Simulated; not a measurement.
# CdP2 (Pna2_1): the host for defect calculations, part 2 of 2

Aim: the runs on the perfect crystal CdP2 (Pna2_1) that a defect calculation needs first.

Plane-wave PAW DFT, LDA; relaxation of the host's cell and atoms; PAW set soft_1 (the session's first sound run).

So far: Set-up; Host cell relaxation; Primitive cell on a dense mesh; Self-consistent run.

## (5) Defect free supercell relaxed from its symmetric sites

This cell, the one that will hold the defects, is built from the relaxed host. Its coarser k-points can move the atoms a little, so it is relaxed from the symmetric sites, as the reference for the test of stability.

This step: plane-wave PAW DFT, LDA; relaxation of the defect-free supercell from its symmetric sites; PAW set soft_1.

pristine.symmetric/input.yaml reads:

```yaml
crystal:
  lattice:
    - [0.0, 5.3300656379, 5.1075718808]
    - [9.7600382025, 0.0, 5.1075718808]
    - [9.7600382025, 5.3300656379, 0.0]
  atoms:
    - { symbol: Cd, position: [0.1496859341, 0.0975894266, 0.2500236456] }
    - { symbol: Cd, position: [0.6496859341, 0.5975894266, 0.7500236456] }
    - { symbol: Cd, position: [0.3475894266, 0.3996859341, 0.2527009937] }
    - { symbol: Cd, position: [0.8475894266, 0.8996859341, 0.7527009937] }
    - { symbol: Cd, position: [0.2499763544, 0.9972990063, 0.8503140659] }
    - { symbol: Cd, position: [0.7499763544, 0.4972990063, 0.3503140659] }
    - { symbol: Cd, position: [0.2472990063, 0.4999763544, 0.6524105734] }
    - { symbol: Cd, position: [0.7472990063, -2.36456e-05, 0.1524105734] }
    - { symbol: P, position: [0.1605572069, 0.4362609664, 0.0699152813] }
    - { symbol: P, position: [0.6605572069, 0.9362609664, 0.5699152813] }
    - { symbol: P, position: [0.1862609664, 0.9105572069, 0.5832665454] }
    - { symbol: P, position: [0.6862609664, 0.4105572069, 0.0832665454] }
    - { symbol: P, position: [0.4300847187, 0.1667334546, 0.8394427931] }
    - { symbol: P, position: [0.9300847187, 0.6667334546, 0.3394427931] }
    - { symbol: P, position: [0.4167334546, 0.6800847187, 0.3137390336] }
    - { symbol: P, position: [0.9167334546, 0.1800847187, 0.8137390336] }
    - { symbol: P, position: [0.421243634, 0.981963832, 0.1401549072] }
    - { symbol: P, position: [0.921243634, 0.481963832, 0.6401549072] }
    - { symbol: P, position: [0.231963832, 0.671243634, 0.2066376268] }
    - { symbol: P, position: [0.731963832, 0.171243634, 0.7066376268] }
    - { symbol: P, position: [0.3598450928, 0.0433623732, 0.578756366] }
    - { symbol: P, position: [0.8598450928, 0.5433623732, 0.078756366] }
    - { symbol: P, position: [0.2933623732, 0.6098450928, 0.768036168] }
    - { symbol: P, position: [0.7933623732, 0.1098450928, 0.268036168] }
basis:
  ecutwfc: 420
  xc_grid: 2
hamiltonian:
  xc: lda
  pseudopotentials: { kind: paw, paw: { folder: soft_1 }, xc_functional: pbe }
kpoints:
  mp_grid: { grid: [2, 2, 2], shift: [0.5, 0.5, 0.5] }
scf:
  occupations: { method: fermi_dirac, width: 0.01 }
  max_iter: 80
output:
  forces: true
relax:
  f_tol: 0.01
  max_steps: 60
  escape_saddle: false
checkpoint:
  write: "../pristine.symmetric.run"
  compress: false
  write_wavefunctions: false
  write_every: 100000
```

On the command line:

```
$ dft run input.yaml --threads 8 --pin off --max-ram 15073MiB --backend cpu --events-out ev --progress --plain --runs-dir out
```

Numbers of over 12 decimals in the logs are rounded to 6 here.

Output:

```text
[...]
Warning: crystal.symmetry: narrowed to the stabiliser of the k-point mesh — unitary ops 8 → 2; [...]
[...]
Crystal: 24 atoms, lattice volume = 531.409 Å³
Basis set: ecut = 420 eV, 10433 PW (Γ), exchange–correlation on 100×150×150 points (8 copies of the dense FFT grid, shifted against one another)
Bands: 144, of which v1, the nominal top of the filled ones, is band 120 counted from 1 (119 counted from 0)
Symmetry: 2 space group operations
k-points: 4 of 8 (time reversal used)
[...]
SCF iter   1: F=—  HF=-76563.321065 eV  |F-HF|=—  |Δ(HF+E_count)|=         —  Δρ=3.30e-2  dr2=4.79e0  ethr=3.10e-3  ⟨swp⟩=8.5  Hψ=2803  notcnv=0  defer=8
[...]
SCF iter   8: F=-76561.749981 eV  HF=-76561.749981 eV  |F-HF|=1.66e-8  |Δ(HF+E_count)|=   8.85e-8  Δρ=7.36e-6  dr2=3.77e-7  ethr=1.04e-9  ⟨swp⟩=5.0  Hψ=1853  notcnv=0
SCF 1 converged in 8 iterations: F = -76561.749981 eV  dr2 = 3.77e-7
[...]
relax step   1: F+E_penalty+E_count = -76561.74998131 eV  Δ(F+E_penalty+E_count) = +0.000e0 eV  max|allowed force component| = 3.237e-2 eV/Å  Δτ_max = 0.0000 Å  (8 SCF iters, dr2 threshold 2.50e-6 eV, accepted)
[...]
relax step   2: F+E_penalty+E_count = -76561.75038283 eV  Δ(F+E_penalty+E_count) = -4.015e-4 eV  max|allowed force component| = 1.216e-2 eV/Å  Δτ_max = 0.0042 Å  (5 SCF iters, accepted)
SCF iter   1: F=—  HF=-76561.750432 eV  |F-HF|=—  |Δ(HF+E_count)|=         —  Δρ=4.50e-5  dr2=9.83e-6  ethr=2.70e-8  ⟨swp⟩=3.5  Hψ=1326  notcnv=0  defer=69
[...]
SCF iter   3: F=-76561.750429 eV  HF=-76561.750429 eV  |F-HF|=1.87e-8  |Δ(HF+E_count)|=   5.58e-7  Δρ=3.71e-6  dr2=6.23e-8  ethr=4.17e-11  ⟨swp⟩=4.8  Hψ=2397  notcnv=0
SCF 3 converged in 3 iterations: F = -76561.750429 eV  dr2 = 6.23e-8
relax step   3: F+E_penalty+E_count = -76561.75042886 eV  Δ(F+E_penalty+E_count) = -4.603e-5 eV  max|allowed force component| = 1.607e-3 eV/Å  Δτ_max = 0.0009 Å  (3 SCF iters, accepted)
SCF converged after 3 iterations
Free energy (F): -76561.750429 eV
[...]
Internal energy: -76561.750429 eV  (E = F + TS)
E sigma→0 (E₀):  -76561.750429 eV
Fermi energy:    8.217689 eV
[...]
--- Forces (eV/Å), atoms counted from 1 ---
  atom   1  Cd    -0.00052270    -0.00000603     0.00054043
  atom   2  Cd    -0.00052270    -0.00000603     0.00054043
  atom   3  Cd    -0.00053429    -0.00084268    -0.00027210
  atom   4  Cd    -0.00053429    -0.00084268    -0.00027210
  atom   5  Cd     0.00044363    -0.00111812    -0.00084109
  atom   6  Cd     0.00044363    -0.00111812    -0.00084109
  atom   7  Cd     0.00053927    -0.00006597     0.00081231
  atom   8  Cd     0.00053927    -0.00006597     0.00081231
  atom   9  P      0.00038587     0.00114086     0.00018422
  atom  10  P      0.00038587     0.00114086     0.00018422
  atom  11  P     -0.00007354     0.00111140     0.00038541
  atom  12  P     -0.00007354     0.00111140     0.00038541
  atom  13  P      0.00002285     0.00160876     0.00027783
  atom  14  P      0.00002285     0.00160876     0.00027783
  atom  15  P     -0.00003569     0.00148193     0.00024265
  atom  16  P     -0.00003569     0.00148193     0.00024265
  atom  17  P      0.00000318    -0.00100238    -0.00011370
  atom  18  P      0.00000318    -0.00100238    -0.00011370
  atom  19  P     -0.00020531    -0.00089374    -0.00027374
  atom  20  P     -0.00020531    -0.00089374    -0.00027374
  atom  21  P      0.00007541    -0.00063431    -0.00031714
  atom  22  P      0.00007541    -0.00063431    -0.00031714
  atom  23  P     -0.00010454    -0.00076224    -0.00063974
  atom  24  P     -0.00010454    -0.00076224    -0.00063974
  max |Σ_I F_I| component: 3.50e-5 eV/Å
--- Relaxed structure (3 steps of the walk, 3 accepted, 0 SCFs on fresh bases) ---
  F+E_penalty+E_count = -76561.75042886 eV   max|allowed force component| = 1.607e-3 eV/Å
  atoms:
    - { symbol: Cd, position: [0.150072, 0.097417, 0.250071] }
    - { symbol: Cd, position: [0.650072, 0.597417, 0.750071] }
    - { symbol: Cd, position: [0.347635, 0.399671, 0.252584] }
    - { symbol: Cd, position: [0.847635, 0.899671, 0.752584] }
    - { symbol: Cd, position: [0.249477, 0.997424, 0.850301] }
    - { symbol: Cd, position: [0.749477, 0.497424, 0.350301] }
    - { symbol: Cd, position: [0.247357, 0.500022, 0.652548] }
    - { symbol: Cd, position: [0.747357, 2.2176598388379265e-5, 0.152548] }
    - { symbol: P, position: [0.160653, 0.436185, 0.069947] }
    - { symbol: P, position: [0.660653, 0.936185, 0.569947] }
    - { symbol: P, position: [0.186410, 0.910427, 0.583364] }
    - { symbol: P, position: [0.686410, 0.410427, 0.083364] }
    - { symbol: P, position: [0.429864, 0.166706, 0.839433] }
    - { symbol: P, position: [0.929864, 0.666706, 0.339433] }
    - { symbol: P, position: [0.416435, 0.680213, 0.313713] }
    - { symbol: P, position: [0.916435, 0.180213, 0.813713] }
    - { symbol: P, position: [0.421643, 0.982220, 0.139767] }
    - { symbol: P, position: [0.921643, 0.482220, 0.639767] }
    - { symbol: P, position: [0.231546, 0.671036, 0.206721] }
    - { symbol: P, position: [0.731546, 0.171036, 0.706721] }
    - { symbol: P, position: [0.359642, 0.043260, 0.578946] }
    - { symbol: P, position: [0.859642, 0.543260, 0.078946] }
    - { symbol: P, position: [0.293869, 0.610020, 0.768002] }
    - { symbol: P, position: [0.793869, 0.110020, 0.268002] }
```

The job ended after 11 s (8 threads of Arm Neoverse V2, shared host; peak memory 1.6 GiB).

Hardly anything moved in the relaxation; the energy changed by under 0.2 meV an atom.

## (6) Defect free supercell relaxed from displaced atoms

This step: plane-wave PAW DFT, LDA; relaxation of the defect-free supercell from random displacements, a test of the host's stability; PAW set soft_1.

pristine.rattled/input.yaml, as its differences from pristine.symmetric/input.yaml of step 5:

```diff
@@ -45,6 +45,6 @@
   f_tol: 0.01
-  max_steps: 60
-  escape_saddle: false
+  max_steps: 120
+  random_displacement: { amplitude: 0.08, seed: 3879 }
 checkpoint:
-  write: "../pristine.symmetric.run"
+  write: "../pristine.rattled.run"
   compress: false
```

Output:

```text
[...]
Crystal: 24 atoms, lattice volume = 531.409 Å³
Basis set: ecut = 420 eV, 10433 PW (Γ), exchange–correlation on 100×150×150 points (8 copies of the dense FFT grid, shifted against one another)
Bands: 144, of which v1, the nominal top of the filled ones, is band 120 counted from 1 (119 counted from 0)
Symmetry: 1 space group operations
k-points: 4 of 8 (time reversal used)
[...]
SCF iter   1: F=—  HF=-76562.722699 eV  |F-HF|=—  |Δ(HF+E_count)|=         —  Δρ=3.32e-2  dr2=4.94e0  ethr=3.10e-3  ⟨swp⟩=9.0  Hψ=2799  notcnv=0
[...]
SCF iter   8: F=-76561.082120 eV  HF=-76561.082120 eV  |F-HF|=1.81e-7  |Δ(HF+E_count)|=   1.98e-6  Δρ=8.53e-6  dr2=7.33e-7  ethr=1.04e-9  ⟨swp⟩=5.0  Hψ=1952  notcnv=0
SCF 1 converged in 8 iterations: F = -76561.082120 eV  dr2 = 7.33e-7
[...]
relax step   1: F+E_penalty+E_count = -76561.08212011 eV  Δ(F+E_penalty+E_count) = +0.000e0 eV  max|allowed force component| = 1.478e0 eV/Å  Δτ_max = 0.0000 Å  (8 SCF iters, dr2 threshold 2.50e-6 eV, accepted)
[...]
relax step   2: F+E_penalty+E_count = -76561.66497065 eV  Δ(F+E_penalty+E_count) = -5.829e-1 eV  max|allowed force component| = 5.675e-1 eV/Å  Δτ_max = 0.1192 Å  (5 SCF iters, dr2 threshold 1.00e-4 eV, accepted)
relax step   3: F+E_penalty+E_count = -76561.74916699 eV  Δ(F+E_penalty+E_count) = -8.420e-2 eV  max|allowed force component| = 3.822e-2 eV/Å  Δτ_max = 0.0500 Å  (5 SCF iters, dr2 threshold 2.01e-5 eV, accepted)
relax step   4: F+E_penalty+E_count = -76561.75028000 eV  Δ(F+E_penalty+E_count) = -1.113e-3 eV  max|allowed force component| = 1.384e-2 eV/Å  Δτ_max = 0.0160 Å  (6 SCF iters, accepted)
relax step   5: F+E_penalty+E_count = -76561.75038682 eV  Δ(F+E_penalty+E_count) = -1.068e-4 eV  max|allowed force component| = 1.275e-2 eV/Å  Δτ_max = 0.0052 Å  (5 SCF iters, accepted)
relax step   6: F+E_penalty+E_count = -76561.75039383 eV  Δ(F+E_penalty+E_count) = -7.016e-6 eV  max|allowed force component| = 1.078e-2 eV/Å  Δτ_max = 0.0030 Å  (4 SCF iters, accepted)
SCF iter   1: F=—  HF=-76561.750046 eV  |F-HF|=—  |Δ(HF+E_count)|=         —  Δρ=5.49e-5  dr2=1.14e-5  ethr=4.88e-8  ⟨swp⟩=3.0  Hψ=1300  notcnv=0  defer=69
[...]
SCF iter   3: F=-76561.750430 eV  HF=-76561.750430 eV  |F-HF|=4.83e-8  |Δ(HF+E_count)|=   7.84e-7  Δρ=3.75e-6  dr2=8.83e-8  ethr=4.17e-11  ⟨swp⟩=4.8  Hψ=2427  notcnv=0
SCF 7 converged in 3 iterations: F = -76561.750430 eV  dr2 = 8.83e-8
relax step   7: F+E_penalty+E_count = -76561.75043015 eV  Δ(F+E_penalty+E_count) = -3.631e-5 eV  max|allowed force component| = 3.040e-4 eV/Å  Δτ_max = 0.0014 Å  (3 SCF iters, accepted)
SCF converged after 3 iterations
Free energy (F): -76561.750430 eV
[...]
Internal energy: -76561.750430 eV  (E = F + TS)
E sigma→0 (E₀):  -76561.750430 eV
Fermi energy:    8.217766 eV
[...]
--- Forces (eV/Å), atoms counted from 1 ---
  atom   1  Cd    -0.00001597    -0.00001419    -0.00016058
  atom   2  Cd    -0.00020470    -0.00019723    -0.00005840
  atom   3  Cd    -0.00018965     0.00027619    -0.00012123
  atom   4  Cd    -0.00014626     0.00017538    -0.00001206
  atom   5  Cd     0.00008418     0.00029829    -0.00016162
  atom   6  Cd    -0.00008299     0.00021958    -0.00000942
  atom   7  Cd     0.00016654     0.00002394     0.00008811
  atom   8  Cd    -0.00008983     0.00003813    -0.00006671
  atom   9  P      0.00003186     0.00016688     0.00022146
  atom  10  P     -0.00003440     0.00001550    -0.00009746
  atom  11  P     -0.00003711    -0.00013386    -0.00000537
  atom  12  P      0.00021040    -0.00000927     0.00006168
  atom  13  P     -0.00021293     0.00014114     0.00014880
  atom  14  P      0.00011967    -0.00006550    -0.00022026
  atom  15  P      0.00012184    -0.00005368     0.00010993
  atom  16  P     -0.00004172    -0.00013132     0.00016881
  atom  17  P     -0.00000728    -0.00004119     0.00005273
  atom  18  P      0.00018491    -0.00006699     0.00000755
  atom  19  P     -0.00007431    -0.00008138     0.00020482
  atom  20  P      0.00027599    -0.00026554    -0.00016922
  atom  21  P      0.00011896    -0.00001545     0.00015804
  atom  22  P     -0.00014790    -0.00029529    -0.00030405
  atom  23  P     -0.00016089     0.00004224    -0.00011957
  atom  24  P      0.00013309    -0.00003992     0.00028266
  max |Σ_I F_I| component: 1.35e-5 eV/Å
--- Relaxed structure (7 steps of the walk, 7 accepted, 0 SCFs on fresh bases) ---
  F+E_penalty+E_count = -76561.75043015 eV   max|allowed force component| = 3.040e-4 eV/Å
  atoms:
    - { symbol: Cd, position: [0.151291, 0.097309, 0.249409] }
    - { symbol: Cd, position: [0.651299, 0.597311, 0.749418] }
    - { symbol: Cd, position: [0.348843, 0.399590, 0.251891] }
    - { symbol: Cd, position: [0.848846, 0.899581, 0.751904] }
    - { symbol: Cd, position: [0.250641, 0.997355, 0.849629] }
    - { symbol: Cd, position: [0.750641, 0.497348, 0.349641] }
    - { symbol: Cd, position: [0.248578, 0.499923, 0.651897] }
    - { symbol: Cd, position: [0.748569, -7.31772330441749e-5, 0.151901] }
    - { symbol: P, position: [0.161856, 0.436067, 0.069311] }
    - { symbol: P, position: [0.661849, 0.936074, 0.569317] }
    - { symbol: P, position: [0.187641, 0.910313, 0.582713] }
    - { symbol: P, position: [0.687647, 0.410309, 0.082720] }
    - { symbol: P, position: [0.431093, 0.166592, 0.838786] }
    - { symbol: P, position: [0.931094, 0.666597, 0.338783] }
    - { symbol: P, position: [0.417639, 0.680102, 0.313069] }
    - { symbol: P, position: [0.917638, 0.180104, 0.813077] }
    - { symbol: P, position: [0.422855, 0.982111, 0.139114] }
    - { symbol: P, position: [0.922858, 0.482116, 0.639110] }
    - { symbol: P, position: [0.232757, 0.670941, 0.206051] }
    - { symbol: P, position: [0.732766, 0.170937, 0.706057] }
    - { symbol: P, position: [0.360836, 0.043172, 0.578286] }
    - { symbol: P, position: [0.860849, 0.543166, 0.078294] }
    - { symbol: P, position: [0.295077, 0.609903, 0.767366] }
    - { symbol: P, position: [0.795068, 0.109894, 0.267378] }
```

The job ended after 23 s (8 threads; peak memory 1.6 GiB; 2.9 min of CPU time).

Relaxation path:

| step | energy less that of the first step (eV) | largest force component (eV/Å) |
| --- | --- | --- |
| 1 | 0.0000 | 1.4781 |
| 2 | -0.5829 | 0.5675 |
| 3 | -0.6670 | 0.0382 |
| 4 | -0.6682 | 0.0138 |
| 5 | -0.6683 | 0.0128 |
| 6 | -0.6683 | 0.0108 |
| 7 | -0.6683 | 0.0003 |

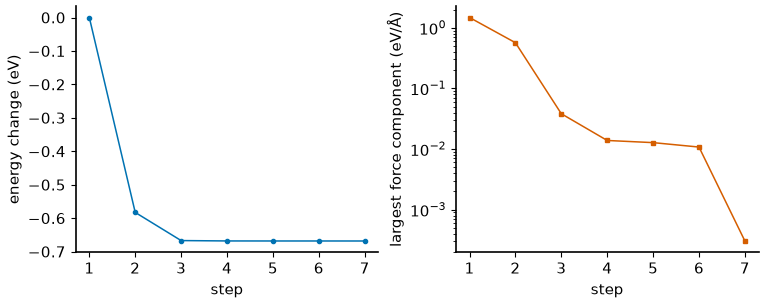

Energy and largest force along the relaxation.

The relaxation ends 28 meV an atom lower than the displaced start, with a largest force component of 3.0e-4 eV/Å.

## (7) Summary of results

```yaml
primitive_cell_vectors_lengths: 9.760, 5.330, 5.108 Å
supercell_relaxed_in_its_symmetry_less_the_displaced_and_relaxed_one: 0.000 eV
energy_an_atom_at_one_point_at_less_that_on_the_dense_mesh: 0.088 eV
```

**Reading.** Step 2: The cell shrank by 5.3 % in volume. Step 2: First to last step the energy falls by 0.191 eV, across changes of basis; the largest move, 0.032 Å, is that of P10 and 3 other atoms alike. Step 6: The energy fell by 0.668 eV from the randomly displaced start; the atoms end within 0.005 Å of the sites as typed, once the mean shift is taken out. The displaced cell ends within 0.01 eV of the symmetric one relaxed in its symmetry, so no lower structure shows in this supercell. All at zero temperature.

[Logs are printed without paths, hosts, clocks, repeated set-up lines and the standing remarks that a program may print on its own settings, such as how far it seeks lower states.]

[Hosts, paths, dates, database ids (printed as entryN), source tags and the programs' standing remarks are cut or masked in the printed files.]

[Runs of the host that timed out are not shown.]

[For some hosts the program warned that the k-mesh of the response run may be too coarse for force constants and the static dielectric constant; such warnings are not always shown.]

[The program warned that the k-mesh of a response run behind this text may be too coarse: force constants, and the static dielectric constant and all else formed from them, are not shown converged.]
